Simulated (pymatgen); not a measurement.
# K₂NaMoO₃F₃ seen with X-rays and with neutrons

K₂NaMoO₃F₃ (space group Fmm2, No. 42), a = 8.421 Å, b = 8.591 Å and c = 8.696 Å (computed by DFT). Both patterns were computed from this one structure by kinematic theory, for Mo Kα₁ radiation (0.7093 Å) and neutrons of 1.494 Å (nuclear scattering alone). The axis d doesn’t depend on the wavelength, so lines of the same planes stand at the same place.

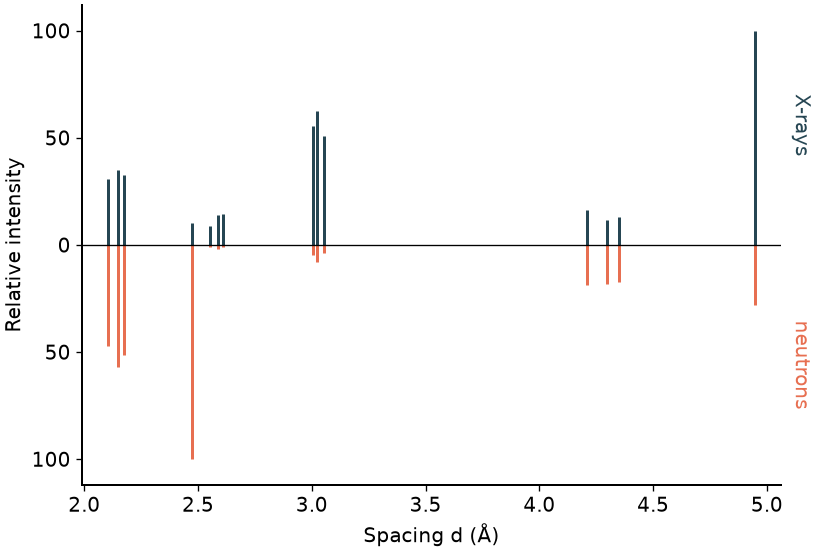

In the range that both cover, (111) (d = 4.946 Å) is the strongest line with X-rays and (222) (d = 2.473 Å) with neutrons. (222) goes from 10 % with X-rays to 100 % with neutrons. (111) goes from 100 % with X-rays to 28 % with neutrons. X-rays scatter from electrons, so Mo with 42 of them outweighs O with 8, and the atoms' scattering falls off towards small d. Neutrons scatter from nuclei, without such a fall-off, and with scattering lengths that have nothing to do with the number of electrons: 6.7 fm for Mo, 3.7 fm for K, 3.6 fm for Na, 5.7 fm for F and 5.8 fm for O. Both patterns are scaled to their strongest line in the range shown; lines under about 0.5 % are missing. The structure is taken as given: this run doesn't tell whether it is the form that the compound takes at room conditions.

What the underlying runs cost (pymatgen, K2NaMoO3F3), all on 1 thread of Arm Neoverse V1, shared host:

| run | wall time |
| --- | --- |
| X-ray powder pattern | 1.5 s |
| neutron powder pattern | 1.4 s |
